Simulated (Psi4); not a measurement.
# M06-L/cc-pVDZ run of C3H5Cl (SMILES C/C=C/Cl)

Aim: the vertical singlet–triplet gap of C3H5Cl at M06-L/cc-pVDZ, from 2 runs. 

The results are computed with Psi4 1.11.

4 further runs of the same task are left out: 3 that didn't finish, 1 set aside as unsound or not needed.

**Experimental background.**

NIST CCCBDB quotes, for the gas: dipole moment 1.97 D.

How close the calculation comes is told below.

## (1) The system as given

The species is C3H5Cl (9 atoms), meant as a singlet with charge 0. SMILES: `C/C=C/Cl`. The shape is that of a PBE0-D4/def2-TZVP optimisation.

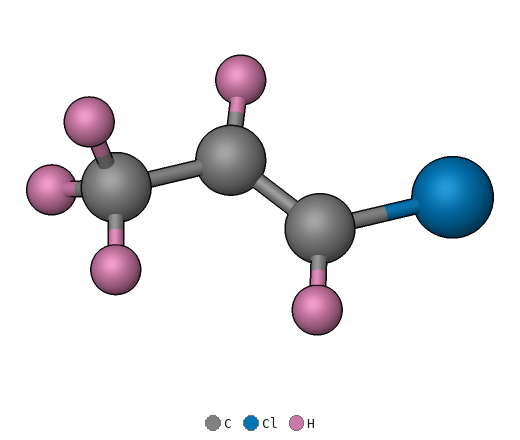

The structure, seen from a chosen angle (carbon grey, chlorine blue, hydrogen pink).

## (2) Energy and gradient at M06-L/cc-pVDZ

Input file c3h5cl.py:

```python
import psi4

psi4.set_memory('2200 MB')
psi4.set_num_threads(1)
psi4.set_output_file('c3h5cl.out', False)

molecule = psi4.geometry("""
0 1
C
C 1 1.48922
C 2 1.322655 1 123.34001
Cl 3 1.7232 2 123.37609 1 -179.98205
H 1 1.094235 2 110.86547 3 -120.75812
H 1 1.091387 5 108.20675 2 -122.79293
H 1 1.094238 6 108.2074 5 115.40913
H 2 1.086352 3 118.84723 4 0.00673
H 3 1.083335 2 123.468 8 179.99872
units angstrom
symmetry c1
no_reorient
no_com
""")

psi4.set_options({
    'basis': 'cc-pVDZ',
    'puream': True,
    'e_convergence': 1e-09,
    'd_convergence': 1e-08,
    'scf_type': 'pk',
    'dft_radial_points': 99,
    'dft_spherical_points': 590,
})

result, w = psi4.gradient('m06-l', return_wfn=True)
psi4.oeprop(w, 'MULLIKEN_CHARGES', 'LOWDIN_CHARGES', 'QUADRUPOLE', title='M06-L')
print('gradient / Eh bohr^-1')
print(result.np.round(6))
print(f'energy = {w.energy():.10f} Eh')
```

The run is started by

```sh
$ python c3h5cl.py
```

c3h5cl.out:

```text
[...]
  Running in c1 symmetry.
[...]
  Nuclear repulsion =  142.331554977188631
[...]
  Multiplicity = 1
[...]
  Nalpha       = 20
  Nbeta        = 20
[...]
    Number of basis functions: 85
[...]
   @RKS iter   1:  -577.13057964640439   -4.77942e-02   9.23101e-03 DIIS/ADIIS
[...]
   @RKS iter  12:  -577.49598151467501   -1.36424e-12   5.30644e-09 DIIS
[...]
    Orbital Energies [Eh]
    ---------------------
    Doubly Occupied:
       1A   -101.188445     2A    -10.109521     3A    -10.073049
       4A    -10.069205     5A     -9.410730     6A     -7.118698
       7A     -7.108164     8A     -7.107554     9A     -0.838508
      10A     -0.751599    11A     -0.645697    12A     -0.534010
      13A     -0.440267    14A     -0.419122    15A     -0.390757
      16A     -0.356684    17A     -0.337189    18A     -0.330625
      19A     -0.278456    20A     -0.223815
[...]
  @RKS Final Energy:  -577.49598151467501
   => Energetics <=
    Nuclear Repulsion Energy =            142.3315549771886310
    One-Electron Energy =               -1074.5598106977174666
    Two-Electron Energy =                 401.1354167839255638
    DFT Exchange-Correlation Energy =     -46.4031425780716731
    Empirical Dispersion Energy =           0.0000000000000000
    VV10 Nonlocal Energy =                  0.0000000000000000
    Total Energy =                       -577.4959815146750088
[...]
  -Total Gradient:
     Atom            X                  Y                   Z
    ------   -----------------  -----------------  -----------------
       1       -0.000011614302     0.000110333384    -0.006317326073
       2        0.000012392181    -0.006316998531     0.009816817203
       3        0.000005005608     0.005276430077    -0.001435810663
       4       -0.000005090290     0.000357798093    -0.008304482388
       5       -0.002888596561    -0.001994921801     0.002192138522
       6        0.000000088662     0.003705290753     0.002136097360
       7        0.002887648970    -0.001992304320     0.002185865855
       8        0.000000165570    -0.005066283832    -0.002405373816
       9        0.000000010645     0.005921524544     0.002029922426
[...]
 Multipole Moments:
 ------------------------------------------------------------------------------------
     Multipole            Electronic (a.u.)      Nuclear  (a.u.)        Total (a.u.)
 ------------------------------------------------------------------------------------
 L = 1.  Multiply by 2.5417464519 to convert [e a0] to [Debye]
 Dipole X            :         -0.0011234            0.0011862            0.0000627
 Dipole Y            :         -2.4616563            2.6063708            0.1447145
 Dipole Z            :          9.5623030          -10.3389502           -0.7766472
 Magnitude           :                                                    0.7900147
 L = 2.  Multiply by 1.3450342976 to convert [e a0^2] to [Debye ang]
 Quadrupole XX       :        -29.7839631            5.5139567          -24.2700064
 Quadrupole XY       :         -0.0106487            0.0103118           -0.0003369
[...]
  Mulliken Charges: (a.u.)
   Center  Symbol    Alpha    Beta     Spin     Total
       1     C     3.02478  3.02478  0.00000 -0.04957
       2     C     3.02550  3.02550  0.00000 -0.05100
       3     C     3.04137  3.04137  0.00000 -0.08274
       4    CL     8.55691  8.55691  0.00000 -0.11382
       5     H     0.46548  0.46548  0.00000  0.06904
       6     H     0.47709  0.47709  0.00000  0.04582
       7     H     0.46548  0.46548  0.00000  0.06904
       8     H     0.47968  0.47968  0.00000  0.04064
       9     H     0.46371  0.46371  0.00000  0.07259
   Total alpha = 20.00000, Total beta = 20.00000, Total charge =  0.00000
[...]
```

Standard output:

```text
gradient / Eh bohr^-1
[[-1.200e-05  1.100e-04 -6.317e-03]
 [ 1.200e-05 -6.317e-03  9.817e-03]
 [ 5.000e-06  5.276e-03 -1.436e-03]
 [-5.000e-06  3.580e-04 -8.304e-03]
 [-2.889e-03 -1.995e-03  2.192e-03]
 [ 0.000e+00  3.705e-03  2.136e-03]
 [ 2.888e-03 -1.992e-03  2.186e-03]
 [ 0.000e+00 -5.066e-03 -2.405e-03]
 [ 0.000e+00  5.922e-03  2.030e-03]]
energy = -577.4959815147 Eh
```

Wall time 86 s (1 thread of Intel Xeon Platinum 8259CL at 2.50GHz (Skylake/Cascade Lake), shared host); peak memory 1.3 GiB.

## (3) The triplet at the same level

Input file run_ase.py:

```python
import numpy as np
from ase.calculators.psi4 import Psi4
from ase import Atoms

mol = Atoms(['C', 'C', 'C', 'Cl', 'H', 'H', 'H', 'H', 'H'], positions=[
    [0.174030, 1.081720, -0.481760],
    [0.079560, -0.394680, -0.311190],
    [-0.271700, -0.974230, 0.824660],
    [-0.380880, -2.682470, 1.023190],
    [-0.499480, 1.426620, -1.272190],
    [-0.080490, 1.611010, 0.438130],
    [1.185800, 1.376040, -0.776810],
    [0.312930, -1.019920, -1.168380],
    [-0.519780, -0.424080, 1.724330],
])
calc = Psi4(atoms=mol, method='m06-l', basis='cc-pVDZ', memory='2200MB', num_threads=1, charge=0, multiplicity=3, label='calc', reference='uks')
calc.psi4.set_options({'puream': True, 'e_convergence': 1e-09, 'd_convergence': 1e-08, 'scf_type': 'pk', 'dft_radial_points': 99, 'dft_spherical_points': 590, 'maxiter': 100})
mol.calc = calc

forces = mol.get_forces()
print(f'energy: {mol.get_potential_energy():.6f} eV')
print('forces / eV A^-1')
print(np.round(forces, 5))
```

The run is started by

```sh
$ python run_ase.py
```

calc.dat, shortened:

```text
[...]
  Running in c1 symmetry.
[...]
  Nuclear repulsion =  142.331544706865827
[...]
  Multiplicity = 3
[...]
  Nalpha       = 21
  Nbeta        = 19
[...]
    Number of basis functions: 85
[...]
   @UKS iter   1:  -576.70026918900840    3.82516e-01   1.15469e-02 ADIIS/DIIS
[...]
   @UKS iter  14:  -577.33892137691396   -3.75167e-12   6.69326e-09 DIIS
[...]
   @S^2 Observed:                2.010651629E+00
[...]
  @UKS Final Energy:  -577.33892137691396
   => Energetics <=
    Nuclear Repulsion Energy =            142.3315447068658273
    One-Electron Energy =               -1074.2030383115347831
    Two-Electron Energy =                 400.9810908060082966
    DFT Exchange-Correlation Energy =     -46.4485185782532071
    Empirical Dispersion Energy =           0.0000000000000000
    VV10 Nonlocal Energy =                  0.0000000000000000
    Total Energy =                       -577.3389213769139587
[...]
 Multipole Moments:
 ------------------------------------------------------------------------------------
     Multipole            Electronic (a.u.)      Nuclear  (a.u.)        Total (a.u.)
 ------------------------------------------------------------------------------------
 L = 1.  Multiply by 2.5417464519 to convert [e a0] to [Debye]
 Dipole X            :         -1.3170168            1.3744873            0.0574705
 Dipole Y            :         -9.3581571            9.9170871            0.5589300
 Dipole Z            :          3.5288179           -3.6673207           -0.1385027
 Magnitude           :                                                    0.5786956
[...]
  -Total Gradient:
     Atom            X                  Y                   Z
    ------   -----------------  -----------------  -----------------
       1        0.002229085329     0.019745979743    -0.005601675460
       2       -0.052621426558    -0.081536615042     0.170685225278
       3        0.053625640266     0.081933292617    -0.174028388245
       4       -0.001687274987    -0.006798110338     0.005017485127
       5        0.003276360578    -0.005534801127     0.005399890624
       6        0.000951704356    -0.003270442646    -0.003571680956
       7       -0.005974367924    -0.005259771419     0.002680535888
       8       -0.001475752296     0.000704856822     0.005112521991
       9        0.001682452404     0.000120038553    -0.005705284786
[...]
```

The script printed:

```text
energy: -15710.192256 eV
forces / eV A^-1
[[-1.14620e-01 -1.01538e+00  2.88050e-01]
 [ 2.70590e+00  4.19278e+00 -8.77699e+00]
 [-2.75754e+00 -4.21318e+00  8.94890e+00]
 [ 8.67600e-02  3.49570e-01 -2.58010e-01]
 [-1.68480e-01  2.84610e-01 -2.77670e-01]
 [-4.89400e-02  1.68170e-01  1.83660e-01]
 [ 3.07210e-01  2.70470e-01 -1.37840e-01]
 [ 7.58900e-02 -3.62500e-02 -2.62900e-01]
 [-8.65200e-02 -6.17000e-03  2.93380e-01]]
```

Wall time 2.3 min (1 thread of Intel Xeon Platinum 8259CL at 2.50GHz (Skylake/Cascade Lake), shared host); peak memory 1.4 GiB.

## (4) Results

At M06-L/cc-pVDZ:

| quantity | value |
| --- | --- |
| singlet: total energy | -577.49598 Eh |
| singlet: dipole moment | 2.01 D |
| singlet: HOMO energy | -6.09 eV |
| singlet: LUMO energy | -0.53 eV |
| singlet: HOMO–LUMO gap | 5.56 eV |
| singlet: largest force on an atom | 0.600 eV/Å |
| triplet: total energy | -577.33892 Eh |
| triplet: dipole moment | 1.47 D |
| triplet: HOMO energy (highest over α and β) | -1.84 eV |
| triplet: ⟨S²⟩ | 2.011 |
| triplet: largest force on an atom | 10.268 eV/Å |
| vertical energy of the triplet above the singlet | 4.274 eV |

In words: At this shape the triplet lies 4.27 eV (412 kJ/mol) above the singlet. The largest force (singlet) is 0.60 eV/Å: the shape isn't a stationary point for this species at this level. Mulliken charges (singlet) run from -0.11 on Cl4 to +0.07 on H9. At M06-L/cc-pVDZ: Experiment gives 1.97 D for the dipole moment (NIST CCCBDB), so the computed value is 0.04 D (1.9 %) too high.
